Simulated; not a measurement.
# Si: reflectivity and absorption

Si, cubic, space group Fd3̄m (No. 227); a = 5.427 Å. The run used PBE, for independent particles, on a mesh of 10 × 10 × 10 k-points, with Gaussian lines of 0.17 eV full width. The curves follow from the dielectric function.

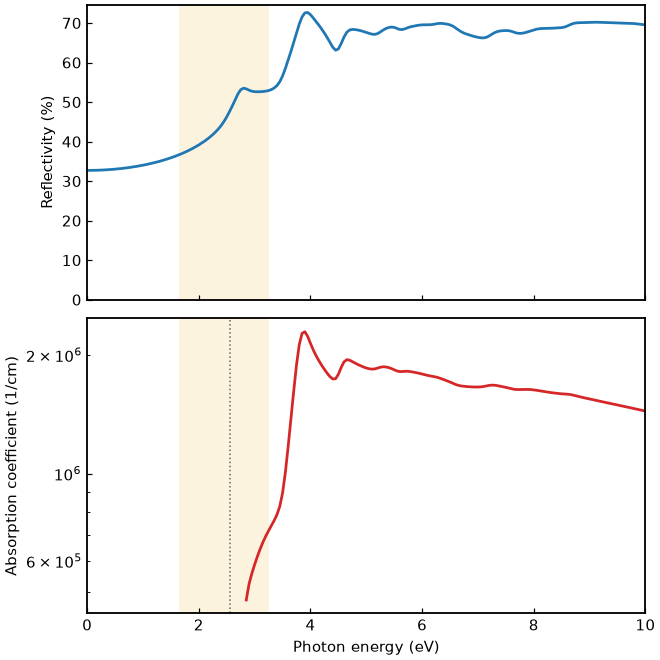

At normal incidence a surface in air reflects 39.2 % of light of 2.0 eV. The dotted line marks the smallest vertical gap on the mesh, 2.56 eV. The absorption curve is drawn from 2.8 eV on, since nearer the gap the width of the lines shapes it. At 4.0 eV the coefficient is 2.1 × 10⁶ per cm, so the intensity falls to 1/e within 4.67 nm. Visible light is shaded.

Small bumps, above all near the onset, can be left over from the k-mesh. Excitons are missing, so measured absorption is stronger near its onset. Local fields are left out too. The gap of PBE is as a rule too small: direct transitions that show just above it here may need more energy in the real crystal.

The crystal structure behind this run, an ordinary form of Si, was measured under non-ambient conditions.

Values given without a source come from calculations.

Measured cost: 2.6 s on 4 threads of Arm Neoverse V2, shared host (SCF and optical response, PBE, Si, 2 atoms, k-mesh 10×10×10, cutoff 420 eV, dense mesh 10×10×10).
